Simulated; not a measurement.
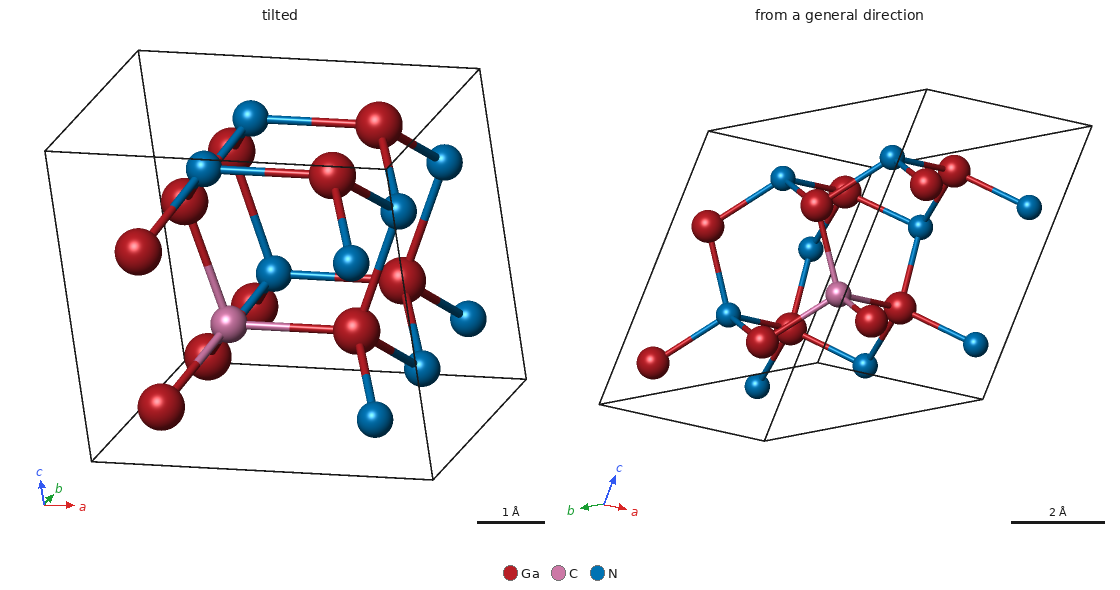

The crystal in a ball-and-stick representation, seen slightly off an axis and from a general direction. The outline marks the supercell. The host is GaN, in a cell of 16 sites, and the cell is neutral.

Question: Spot the defect.

Answer: Carbon on a nitrogen site (a substitutional impurity). It is bonded to four Ga in a tetrahedral arrangement at about 2.0 Å.

All computed values are from DFT PBE, scalar-relativistic, plane waves, PAW. Settings: a cutoff energy of 420 eV, k-point mesh 3×3×3, Gaussian smearing of 0.01 eV, collinear spins.

Question: Is a magnetic moment found?

Answer: No net moment in this solution; with an odd number of electrons that comes from partly filled bands.

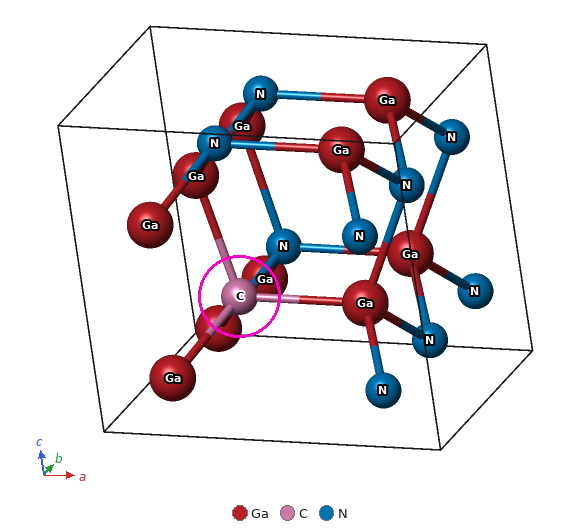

The same cell with a ring at the defect's site.

The atoms were relaxed in the host's cell with DFT PBE, scalar-relativistic, plane waves, PAW.

Cost: the PBE relaxation behind this (16 atoms in its input) took 5.5 min of wall time on 4 threads of AMD EPYC (Zen 3), with a peak memory of 0.91 GiB. The machine was shared, so the time is rough. The program was a development build.
